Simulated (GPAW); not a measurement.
# Band structure of MgS

MgS, cubic, space group F4̄3m (No. 216); a = 5.666 Å. The plot shows bands calculated in GPAW with the LDA functional (a plane-wave cutoff of 450 eV). Dots are the computed points. Zero is the top of the valence band.

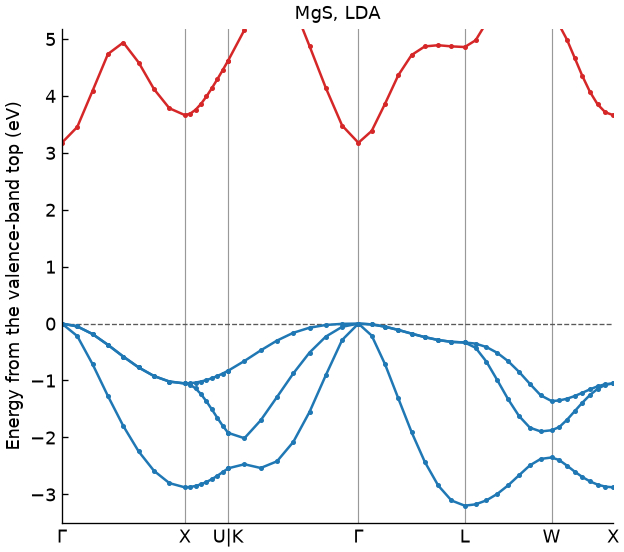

Both band edges lie at Γ on this path. The gap is 3.18 eV and direct on this path, to within 0.01 eV. The uppermost set of filled bands, three in number, spans 3.2 eV on these lines. LDA as a rule gives too small a gap, so the measured one is probably larger. MgS normally takes another structure (Fm3̄m).

Wall times in the study that this comes from, which may hold more runs than are used here (GPAW, LDA, MgS, 2 atoms, cutoff 450 eV), all on 4 MPI ranks of Arm Neoverse V1, shared host:

| run | k-mesh | wall time |
| --- | --- | --- |
| SCF | 8×8×8 | 4.4 s |
| bands | – | 5.5 s |

Each time is that of one step. Some steps read the files of earlier runs, which need not all be listed here.
